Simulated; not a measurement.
**The valence band of VGe3 as photoemission sees it**

Aim: the valence spectrum of VGe3 from He I to hard X-rays, and which orbitals make each feature.

Method: DFT, PBE, plane-wave PAW, default files, scalar-relativistic, in the first sound run; inputs show where later runs differ.

The database entry behind the starting cell is an old determination (1944), so it need not match the best structure at ambient conditions.

**1. Starting point**

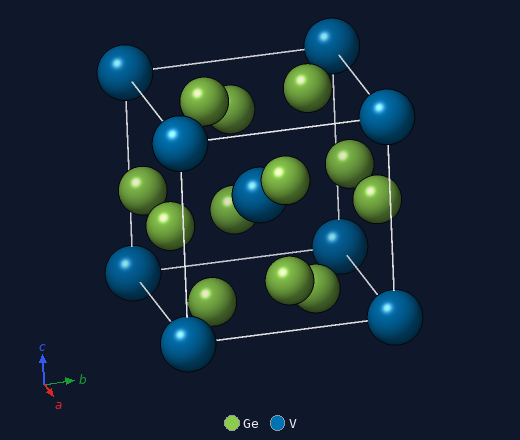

The cell as given, slightly off an axis (germanium green, vanadium blue). Some periodic images of atoms are drawn too.

**2. The base run**

First the ground state, then the DOS by atom and shell, which the cross sections turn into spectra. The DOS is taken on a denser mesh than the density.

Contents of input.yaml:

```yaml
crystal:
  lattice:
    - [4.768, 0.0, 0.0]
    - [0.0, 4.768, 0.0]
    - [0.0, 0.0, 4.768]
  atoms:
    - { symbol: Ge, position: [0.0, 0.5, 0.25] }
    - { symbol: Ge, position: [0.0, 0.5, 0.75] }
    - { symbol: Ge, position: [0.5, 0.25, 0.0] }
    - { symbol: Ge, position: [0.75, 0.0, 0.5] }
    - { symbol: Ge, position: [0.5, 0.75, 0.0] }
    - { symbol: Ge, position: [0.25, 0.0, 0.5] }
    - { symbol: V, position: [0.5, 0.5, 0.5], spin: 2.0 }
    - { symbol: V, position: [0.0, 0.0, 0.0], spin: 2.0 }
magnetization:
  spin_polarized: true
kpoints:
  mp_grid: { grid: [8, 8, 8] }
  band_path:
    path:
      - [[0.0, 0.0, 0.0], [0.0, 0.5, 0.0], [0.5, 0.5, 0.0], [0.0, 0.0, 0.0], [0.5, 0.5, 0.5], [0.0, 0.5, 0.0]]
      - [[0.5, 0.5, 0.5], [0.5, 0.5, 0.0]]
    npoints: 15
scf:
  occupations: { method: fermi_dirac, width: 0.05 }
  n_extra_bands: 20
hamiltonian:
  xc: pbe
  pseudopotentials: { kind: paw }
output:
  forces: true
  stress: true
  dos:
    projected: true
    de: 0.05
    e_range: [-30, 12]
    nscf_kmesh: { grid: [12, 12, 12] }
  fatbands: true
```

The run is started by

```console
> dft run input.yaml --threads 4 --pin off --max-ram 12288MiB --backend cpu --events-out ev --progress --plain --runs-dir out
```

Numbers of over 12 decimals in the logs are rounded to 6 here.

Log:

```text
scf.n_extra_bands = 20 over 55 filled bands (N_el = 110.0): the run solves 75 bands
Engine: dft, x86_64-unknown-linux-gnu
Pseudopotentials: kind: paw
Pseudopotential: Ge, paw, valence charge 14, recommended cutoff 420 eV (normal), Ge.paw
Pseudopotential: V, paw, valence charge 13, recommended cutoff 420 eV (normal), V.paw
Functional definition: PBE
  parameter kappa = 0.804
  parameter beta = 0.066725
  exchange = pbe_x(kappa = kappa, mu = beta*pi^2/3)
  correlation = pbe_c(beta = beta)
Crystal: 8 atoms, lattice volume = 108.395 Å³
Basis set: ecut = 420 eV, 2103 PW (Γ), exchange–correlation on 64×64×64 points (8 copies of the dense FFT grid, shifted against one another)
Bands: 75, of which v1, the nominal top of the filled ones, is band 55 counted from 1 (54 counted from 0)
Symmetry: 48 space group operations
Space group: Pm-3n (ITA 223), of the structure as read, at distance tolerance 4.8e-5 Å
Magnetic group: BNS 223.104 (UNI 1606), of the structure as read, at distance tolerance 4.8e-5 Å
k-points: 35 of 512
Non-local potential: Ge, projectors of the file, l = 0: 2, l = 1: 2, l = 2: 3, l = 3: 1
Non-local potential: V, projectors of the file, l = 0: 3, l = 1: 2, l = 2: 3, l = 3: 1
PAW form: soft (Blöchl's): semilocal exchange-correlation on the pseudo side does not see the compensation charge
PAW one-centre angular grid: Ge, 590 points (default); XC on 64 Gauss nodes
PAW one-centre angular grid: V, 590 points (default); XC on 64 Gauss nodes
Initial density: superposition of atomic densities (chi_scale 0.1, normalization cell)
Starting moments: Σ|m| = 4 μB on 2 of 8 sites
Initial wavefunctions: pseudopotential atomic-orbital guess
Functional: x = pbe(κ = 0.804, μ = 0.219515), c = pbe(β = 0.066725)
iter 1 solved again at ethr=1.43e-3 eV; its pass at ethr=3.10e-3 eV (dr2=1.57e0 eV) is discarded
SCF iter   1: F=—  HF=-31591.149638 eV  |F-HF|=—  |Δ(HF+E_count)|=         —  Δρ=5.32e-2 (↑5.32e-2 ↓2.72e-2)  dr2=1.57e0  dr2_m=1.32e0  M=2.351 μB ∫|m|=2.453 μB  β_m=0.30  ethr=1.43e-3  ⟨swp⟩=1.9  Hψ=23079  notcnv=0
Mixer restart at iter 1: flushing history
preconditioner: auto → Kerker (q_TF=auto, 2.735 Å⁻¹)  [metal: Δε(μ)=0.027 eV  Ē_g=21.883 eV  σ=0.050 eV  W_gap=0.13  n_scr=32 (ndim 8)  ℏωp=34.6 eV  f_vac=0.000  D(μ)=5.44/eV (n_scr^D=56)]
spin=Collinear: Kerker preconditioning applied to the charge; magnetization (m = ρ↑ − ρ↓) channel mixes plain (no charge-response kernel on spin).
SCF iter   2: F=—  HF=-31590.343853 eV  |F-HF|=—  |Δ(HF+E_count)|=   8.06e-1  Δρ=2.61e-2 (↑2.61e-2 ↓2.17e-2)  dr2=6.26e-1  dr2_m=4.04e-1  M=2.584 μB ∫|m|=2.749 μB  β_m=0.46  ethr=1.43e-3  ⟨swp⟩=2.0  Hψ=6868  notcnv=0  defer=1
SCF iter   3: F=—  HF=-31590.993166 eV  |F-HF|=—  |Δ(HF+E_count)|=   6.49e-1  Δρ=1.47e-2 (↑9.04e-3 ↓1.47e-2)  dr2=7.95e-1  dr2_m=3.88e-2  M=2.633 μB ∫|m|=2.889 μB  β_m=0.73  ethr=5.69e-4  ⟨swp⟩=2.0  Hψ=6624  notcnv=0  defer=483
SCF iter   4: F=—  HF=-31591.234151 eV  |F-HF|=—  |Δ(HF+E_count)|=   2.41e-1  Δρ=5.09e-3 (↑4.01e-3 ↓5.09e-3)  dr2=4.99e-2  dr2_m=1.96e-3  M=2.568 μB ∫|m|=2.816 μB  β_m=0.74  ethr=5.69e-4  ⟨swp⟩=3.0  Hψ=10444  notcnv=0  defer=649
SCF iter   5: F=—  HF=-31591.277836 eV  |F-HF|=—  |Δ(HF+E_count)|=   4.37e-2  Δρ=2.11e-3 (↑1.86e-3 ↓2.11e-3)  dr2=1.18e-2  dr2_m=1.98e-4  M=2.603 μB ∫|m|=2.859 μB  β_m=0.87  ethr=4.54e-5  ⟨swp⟩=2.1  Hψ=10367  notcnv=0  defer=740
SCF iter   6: F=—  HF=-31591.287274 eV  |F-HF|=—  |Δ(HF+E_count)|=   9.44e-3  Δρ=1.40e-3 (↑1.40e-3 ↓1.34e-3)  dr2=8.84e-3  dr2_m=6.77e-6  M=2.615 μB ∫|m|=2.875 μB  β_m=0.73  ethr=1.07e-5  ⟨swp⟩=2.0  Hψ=9339  notcnv=0  defer=741
SCF iter   7: F=—  HF=-31591.287061 eV  |F-HF|=—  |Δ(HF+E_count)|=   2.13e-4  Δρ=4.54e-4 (↑3.80e-4 ↓4.54e-4)  dr2=9.71e-4  dr2_m=2.80e-6  M=2.620 μB ∫|m|=2.884 μB  β_m=0.87  ethr=8.04e-6  ⟨swp⟩=2.0  Hψ=9031  notcnv=0  defer=740
SCF iter   8: F=—  HF=-31591.287459 eV  |F-HF|=—  |Δ(HF+E_count)|=   3.97e-4  Δρ=1.44e-4 (↑1.44e-4 ↓1.04e-4)  dr2=6.18e-5  dr2_m=6.28e-7  M=2.622 μB ∫|m|=2.888 μB  β_m=0.90  ethr=8.83e-7  ⟨swp⟩=2.0  Hψ=9150  notcnv=0  defer=740
SCF iter   9: F=—  HF=-31591.287419 eV  |F-HF|=—  |Δ(HF+E_count)|=   3.99e-5  Δρ=1.73e-5 (↑1.16e-5 ↓1.73e-5)  dr2=1.03e-6  dr2_m=3.51e-8  M=2.621 μB ∫|m|=2.887 μB  β_m=0.95  ethr=5.62e-8  ⟨swp⟩=2.0  Hψ=8982  notcnv=0  defer=740
SCF iter  10: F=—  HF=-31591.287419 eV  |F-HF|=—  |Δ(HF+E_count)|=   5.17e-8  Δρ=1.09e-5 (↑1.09e-5 ↓7.56e-6)  dr2=4.99e-7  dr2_m=3.37e-9  M=2.621 μB ∫|m|=2.887 μB  β_m=0.98  ethr=9.33e-10  ⟨swp⟩=2.0  Hψ=8183  notcnv=0  defer=740
SCF iter  11: F=—  HF=-31591.287419 eV  |F-HF|=—  |Δ(HF+E_count)|=   3.88e-8  Δρ=5.54e-6 (↑5.54e-6 ↓3.59e-6)  dr2=1.10e-7  dr2_m=1.09e-9  M=2.621 μB ∫|m|=2.887 μB  β_m=0.98  ethr=4.53e-10  ⟨swp⟩=1.3  Hψ=5296  notcnv=0  defer=740
SCF iter  12: F=—  HF=-31591.287419 eV  |F-HF|=—  |Δ(HF+E_count)|=   9.01e-9  Δρ=1.32e-6 (↑1.32e-6 ↓8.68e-7)  dr2=6.38e-9  dr2_m=5.84e-11  M=2.621 μB ∫|m|=2.887 μB  β_m=0.85  ethr=1.00e-10  ⟨swp⟩=1.9  Hψ=5509  notcnv=0  defer=740
SCF iter  13: F=-31591.287419 eV  HF=-31591.287419 eV  |F-HF|=6.91e-11  |Δ(HF+E_count)|=  4.73e-10  Δρ=1.07e-7 (↑1.02e-7 ↓1.07e-7)  dr2=6.49e-11  dr2_m=1.30e-13  M=2.621 μB ∫|m|=2.887 μB  ethr=5.80e-12  ⟨swp⟩=6.0  Hψ=20442  notcnv=0
SCF 1 converged in 13 iterations: F = -31591.287419 eV  dr2 = 6.49e-11
  greatest PAW one-centre occupation: 0.999 electrons in one spin orbital (limit 2), on the V atom at site 7 (counted from 0), in its partial waves of l = 0
NSCF: frozen V_eff on 92 k-points
NSCF: frozen V_eff on 84 k-points
SCF converged after 13 iterations
Magnetization: 2.6209 μB (56.3105 up, 53.6895 down)
Absolute magnetization: 2.8808 μB (∫|ρ↑−ρ↓|, with the PAW one-centre terms)
Spin contamination: 0.0803 ħ² per cell (⟨S²⟩ above its minimum at these occupations)
Per-site moments (μB) at R_I (Å): [(-0.0031766, 0.983400), (-0.0031766, 0.983400), (-0.0031766, 0.983400), (-0.0031766, 0.983400), (-0.0031766, 0.983400), (-0.0031766, 0.983400), (1.096295, 1.099475), (1.096295, 1.099475)]
Free energy (F): -31591.287419 eV
Harris-Foulkes:  -31591.287419 eV  (|F-HF|=6.91e-11)
Internal energy: -31591.248938 eV  (E = F + TS)
E sigma→0 (E₀):  -31591.268178 eV
Entropy (-TS):   -0.038481 eV (-4.810 meV/atom)
Fermi energy:    16.908734 eV
--- Per-component energies (eV) ---
  E_band       = -521.735178
  E_kinetic    = 1371.402955
  E_local      = -12979.659806  (includes V_loc(G=0)·N_el)
  E_nonlocal   = 2425.873937
  E_hartree    = 5835.509433
  E_xc         = -729.098984
  E_vxc        = -738.348687  (∫ρ·V_xc dr)
  E_paw        = -14345.305723  (= ΣΔE_a)
  E_vpaw       = -2272.024813  (= ΣTr[D̂ρ^β])
  E_aug_tail   = 0.002677  (compensation charges beyond the density's cutoff)
  E_ewald      = -13169.973426
  E_smearing   = -0.038481  (= −TS)
  E_closure    = 0.000000  (closes the sum)
  Σ components = -31591.287419   (vs F -31591.287419, Δ=0.00e0)
--- Forces (eV/Å), atoms counted from 1 ---
  atom   1  Ge     0.00000000     0.00000000     0.00000000
  atom   2  Ge     0.00000000     0.00000000    -0.00000000
  atom   3  Ge     0.00000000    -0.00000000     0.00000000
  atom   4  Ge    -0.00000000    -0.00000000     0.00000000
  atom   5  Ge    -0.00000000    -0.00000000     0.00000000
  atom   6  Ge    -0.00000000     0.00000000     0.00000000
  atom   7  V      0.00000000     0.00000000     0.00000000
  atom   8  V      0.00000000     0.00000000     0.00000000
  max |Σ_I F_I| component: 1.49e-16 eV/Å
--- Stress (GPa, compression-positive) ---
       28.483490       0.000000       0.000000
        0.000000      28.483490       0.000000
        0.000000       0.000000      28.483490
  P = ⅓ Tr σ = 28.4835 GPa (284.835 kbar)
--- Band table (eV; the first three rows and the last of 70) ---
  k-point 0 ↑: bands = [... 51 lower, 14.4117, 14.4117, 15.9229, 15.9229, 15.9229, 17.6447, 17.6447, 17.6447, ... 16 higher]
  k-point 1 ↑: bands = [... 51 lower, 15.1235, 15.2402, 15.8186, 15.9730, 15.9730, 16.6984, 17.5404, 17.5404, ... 16 higher]
  k-point 2 ↑: bands = [... 51 lower, 15.5397, 15.9879, 15.9879, 16.2530, 16.2530, 16.6347, 17.3019, 17.3019, ... 16 higher]
  k-point 34 ↓: bands = [... 51 lower, 16.9783, 16.9783, 16.9783, 16.9783, 16.9783, 19.0420, 19.0420, 19.0420, ... 16 higher]
```

Elapsed: 37 s, on 4 threads of AMD EPYC 9R14 (Zen 4), shared host; peak memory 0.99 GiB; 1.9 min of CPU time.

Reading the cycles: dr2 is the Hartree energy of the density residual (eV), the measure of convergence; HF is the Harris–Foulkes estimate of the energy, which meets the free energy F at convergence.

Numbers from this step:

| Property | Result |
| --- | --- |
| free energy | -31591.2874 eV |
| energy at zero smearing | -31591.2682 eV |
| smearing term TS | 0.03848 eV |
| Fermi energy | 16.91 eV |
| magnetization | 2.621 μB |
| absolute magnetization | 2.881 μB |
| site moments | -0.003177, -0.003177, -0.003177, -0.003177, -0.003177, -0.003177, 1.096, 1.096 μB |
| symmetry operations | 48 |
| pressure | 28.48 GPa |
| zero of energy | Fermi level |
| share of occupied states in no projected shell | 0.0043 of the occupied states in the window |
| DOS at the Fermi level | 4.522 states/eV/cell |

The electronic bands at the labelled points (eV, zero at the Fermi level; # counts the bands kept):

| point | up #18 | up #19 | up #20 | up #21 | down #15 | down #16 | down #17 | down #18 |
| --- | --- | --- | --- | --- | --- | --- | --- | --- |
| Γ | -0.99 | 0.73 | 0.73 | 0.73 | -2.50 | -0.02 | -0.02 | -0.02 |
| X | -0.34 | 1.16 | 1.16 | 1.16 | 0.03 | 0.03 | 0.37 | 0.37 |
| M | -0.34 | 0.85 | 1.74 | 1.86 | 0.15 | 0.15 | 0.60 | 0.82 |
| Γ | -0.99 | 0.73 | 0.73 | 0.73 | -2.50 | -0.02 | -0.02 | -0.02 |
| R | -0.78 | 2.10 | 2.10 | 2.10 | 0.07 | 0.07 | 0.07 | 0.07 |
| X | -0.34 | 1.16 | 1.16 | 1.16 | 0.03 | 0.03 | 0.37 | 0.37 |
| jump to R | -0.78 | 2.10 | 2.10 | 2.10 | 0.07 | 0.07 | 0.07 | 0.07 |
| M | -0.34 | 0.85 | 1.74 | 1.86 | 0.15 | 0.15 | 0.60 | 0.82 |

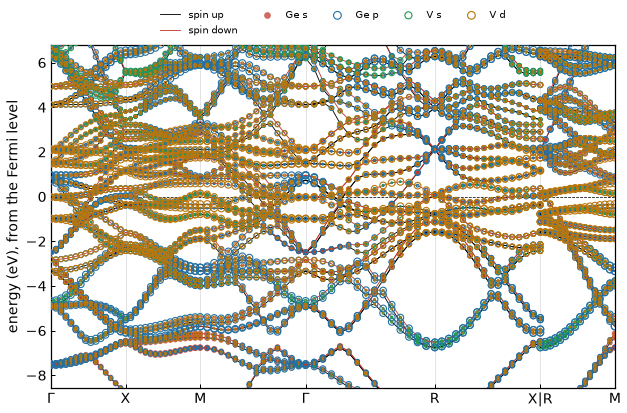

Electronic bands along the path; the two colours are the two spins; dots are coloured as in the legend, and their area grows with the weight.

The DOS has structure finer than the step of the table below, so its rows give means over 5 eV, whole bins alone (the curve runs from -26.7 to 7.28 eV). Peaks (eV: height): total -24.8: 244; Ge 4p -5.9: 2.42, -3.8: 2.66, -2.9: 3.59, 5.8: 3.80; V 3d -0.5: 5.90, 0.5: 3.70, 1.4: 3.84, 2.0: 4.29; Ge 4s -12.2: 1.10, -10.7: 1.29, -6.8: 1.53, 1.0: 1.10; V 4p* -0.5: 0.208, 3.1: 0.346, 4.6: 0.536, 5.8: 0.531.

* holds the states left over by the projection beside any projected weight of its own. The DOS by E, zero at the Fermi level; means over each step; values in states/eV/cell:

| E (eV) | total | Ge 4p | V 3d | Ge 4s | V 4p* | V 4s | Ge 3d |
| --- | --- | --- | --- | --- | --- | --- | --- |
| -20 | 0 | 0 | 0 | 0 | 0 | 0 | 0 |
| -15 | 0.420 | 0.125 | 0.00250 | 0.236 | 0.00267 | 0.0525 | 6.6e-4 |
| -10 | 1.58 | 0.665 | 0.0833 | 0.783 | 0.0132 | 0.0291 | 0.00329 |
| -5 | 2.60 | 1.61 | 0.421 | 0.480 | 0.0389 | 0.0458 | 0.00470 |
| 0 | 4.58 | 1.36 | 2.53 | 0.488 | 0.139 | 0.0515 | 0.00449 |

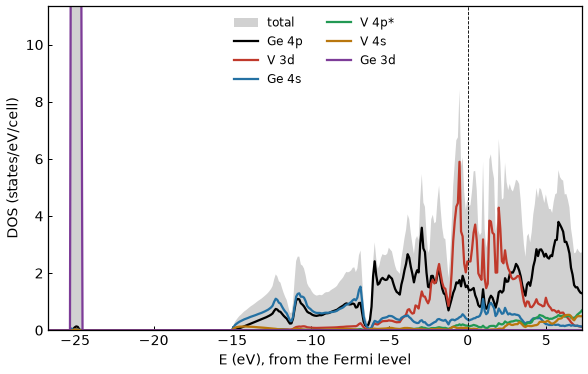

DOS against E. The peaks of deep states run off the scale.

Simulated valence spectra by photon energy, shown to 13 eV, since a deeper line would dwarf them at some energies; the 100 % can be that line's tail at the edge; this run's widths, added to any smearing of the DOS itself: Gaussian 0.2 eV, Lorentzian 0.2 eV plus 0.03 an eV of depth. Table of intensity by binding energy, zero at the Fermi level; values in % of the maximum within 13 eV:

| binding energy (eV) | 21.2 eV | 40.8 eV | 1486.7 eV | 8047.8 eV |
| --- | --- | --- | --- | --- |
| -1 | 2.17 | 2.00 | 4.88 | 2.62 |
| 0 | 35.8 | 33.5 | 47.0 | 33.6 |
| 1 | 62.9 | 60.9 | 73.8 | 51.3 |
| 2 | 54.0 | 46.1 | 80.6 | 56.2 |
| 3 | 43.9 | 28.6 | 90.9 | 64.9 |
| 4 | 28.5 | 15.8 | 81.5 | 70.6 |
| 5 | 21.8 | 10.5 | 73.3 | 67.3 |
| 6 | 15.4 | 6.20 | 55.5 | 48.6 |
| 7 | 10.7 | 6.05 | 76.2 | 99.6 |
| 8 | 9.52 | 4.73 | 65.5 | 81.3 |
| 9 | 7.20 | 3.74 | 53.6 | 66.1 |
| 10 | 7.11 | 3.88 | 60.5 | 76.8 |
| 11 | 6.22 | 3.57 | 65.3 | 82.6 |
| 12 | - | 2.34 | 63.2 | 80.8 |

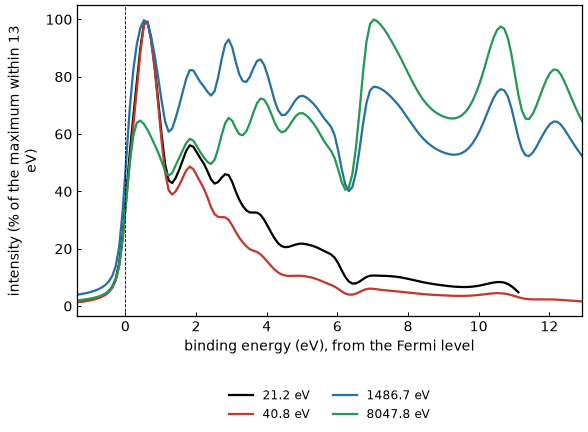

Intensity against binding energy.

Maxima picked by a test of local sharpness, so broad peaks and shoulders can be missing; peaks within 0.45 eV of a curve's cut are left out. Valence peaks, by row:

```
photon energy (eV)  binding energy (eV)  height (% of the maximum within 13 eV)  main shell  its share (%)
              21.2                 10.6                                    8.41       Ge 4p           71.5
              21.2                    5                                    21.8       Ge 4p          64.98
              21.2                 2.85                                   46.17        V 3d          54.36
              21.2                 1.85                                   56.27        V 3d          73.62
              21.2                  0.6                                     100        V 3d          87.01
              40.8                 24.9                                   84.53       Ge 3d          99.73
              40.8                10.55                                   4.517        V 3d          60.86
              40.8                 6.95                                   6.112        V 3d          70.67
              40.8                 1.85                                   48.69        V 3d          95.97
              40.8                  0.6                                     100        V 3d          98.14
              1487                 24.9                                    4925       Ge 3d          99.97
              1487                12.15                                   64.48       Ge 4s          64.35
              1487                10.65                                   75.76       Ge 4s          64.05
              1487                 7.05                                   76.56       Ge 4s          64.83
              1487                    5                                   73.42       Ge 4p           57.2
              1487                  3.8                                   86.22       Ge 4p          61.62
              1487                  2.9                                   93.12       Ge 4p          67.55
              1487                 1.85                                   82.69       Ge 4p          52.82
              1487                 0.55                                     100       Ge 4p          38.15
              8048                 24.9                                   461.5       Ge 3d          99.65
              8048                12.15                                   82.66       Ge 4s          87.96
              8048                10.65                                    97.6       Ge 4s          87.13
              8048                 7.05                                     100       Ge 4s          86.98
              8048                 4.95                                   67.39       Ge 4s          60.84
              8048                 3.85                                   72.56       Ge 4s          54.81
              8048                 2.95                                   65.78       Ge 4p          55.39
              8048                 1.85                                   58.44       Ge 4s          52.54
              8048                  0.4                                   64.86       Ge 4s          59.88
```

The intensity has structure finer than the step of the table below, so its rows give means over 2.5 eV, whole bins alone (the curve runs from -26.7 to 1.38 eV). Peaks (eV: height): Ge K-beta valence -3.23: 100.0; Ge L3-N1 -10.62: 99.9, -7.33: 99.3; V L-alpha -0.62: 99.6.

Shapes are the site's partial DOS without matrix elements, which overweights lines from ligand s bands. Table of intensity by emission energy less the core level's binding energy, zero at the Fermi level; means over each step; values in % of the unpolarised maximum:

| emission energy less the core level's binding energy (eV) | Ge K-beta valence | Ge L3-N1 | V L-alpha |
| --- | --- | --- | --- |
| -25.0 | 1.46 | 1.33 | 0.114 |
| -22.5 | 1.50 | 1.27 | 0.0428 |
| -20.0 | 2.06 | 2.00 | 0.0465 |
| -17.5 | 3.61 | 4.46 | 0.0673 |
| -15.0 | 9.89 | 25.9 | 0.138 |
| -12.5 | 26.3 | 78.1 | 0.756 |
| -10.0 | 37.8 | 89.5 | 2.63 |
| -7.5 | 51.0 | 87.3 | 3.76 |
| -5.0 | 83.0 | 52.2 | 9.45 |
| -2.5 | 91.5 | 39.8 | 35.1 |
| 0.0 | 45.8 | 25.2 | 41.0 |

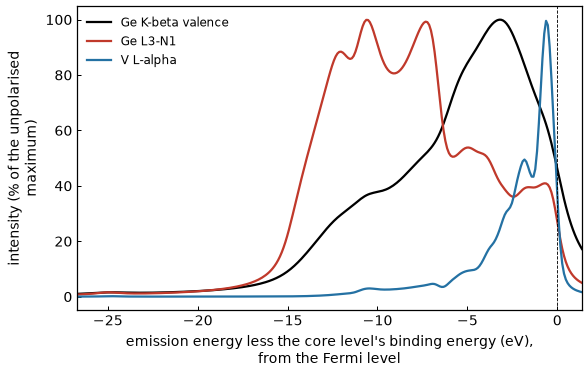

Intensity against emission energy less the core level's binding energy.

Broadened DOS, unweighted empty DOS against E, zero at the Fermi level; read off at these points:

```
E (eV)  broadened DOS, unweighted empty DOS (states/eV/cell)
 -0.50                                                0.0568
  0.00                                                  2.31
  0.50                                                  4.64
  1.00                                                  4.03
  1.50                                                  5.02
  2.00                                                  5.10
  2.17                                                  5.19
  2.50                                                  5.13
  3.00                                                  5.02
  3.50                                                  3.80
  4.00                                                  3.55
  4.50                                                  4.67
  5.00                                                  4.53
  5.50                                                  4.63
  5.88                                                  5.14
  6.00                                                  5.10
  6.50                                                  3.95
```

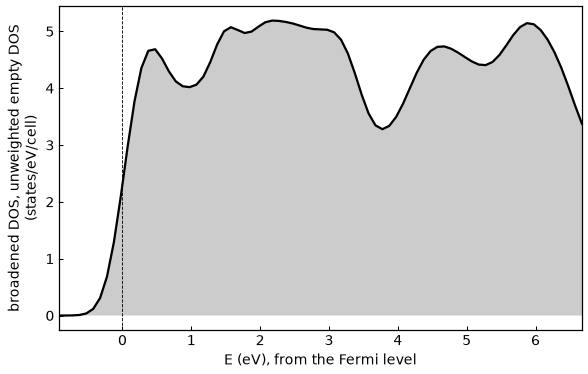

Broadened DOS, unweighted empty DOS, plotted against E.

The spectra weight each projected shell by its atomic cross section (Dirac–Hartree–Slater) and angular factor, for unpolarised light with the analyser at 54.7° from the beam. Broadening, on top of any smearing of the DOS itself: a Gaussian of 0.2 eV and a Lorentzian of 0.2 eV plus 0.03 times the binding energy (full widths), Fermi edge at 300 K. Curves are cut 10 eV under the photon energy, above any shell that the free atom's threshold puts out of reach, or at the lower edge of the window: 11.2 eV at 21.2 eV, 26.8 eV at 40.8 eV, 26.8 eV at 1486.7 eV and 26.8 eV at 8047.8 eV. A star in tables and legends marks shells that hold the states left over by the projection (0.4 % of the filled ones), a stand-in for orbitals that the files don't project on. Dipole terms alone, which is rough above 3 keV; no background, satellites or final-state effects.

Share of each shell in the spectrum's area (%), by photon energy:

```csv
shell,21.2 eV,40.8 eV,1486.7 eV,8047.8 eV
Ge 4s,0.1,2.3,4.9,43.5
Ge 4p,38.8,3.6,4.6,13.3
Ge 3d,0.0,35.5,89.4,41.9
V 3d,61.0,58.3,0.9,0.3
```

At this lattice the functional leaves a pressure of 28.5 GPa, which widens the bands against the functional's own equilibrium. At the Fermi level the DOS is 4.52 states/eV a cell, and on the broadened curves V 3d holds 53 % of the total there.

(Continued in part 2 of 4.)

[Logs are printed without paths, hosts, clocks, repeated set-up lines and the standing remarks that a program may print on its own settings, such as how far it seeks lower states.]

[Hosts, paths, dates, database ids (printed as entryN), source tags and the programs' standing remarks are cut or masked in the printed files.]

[Maps of the electrostatic potential energy from the program leave out the sawtooth potential of an applied field or a dipole correction, so their vacuum need not be flat; work functions include it.]

[Peak lists hold at most the 14 tallest peaks of each spectrum; further lines can be left out.]
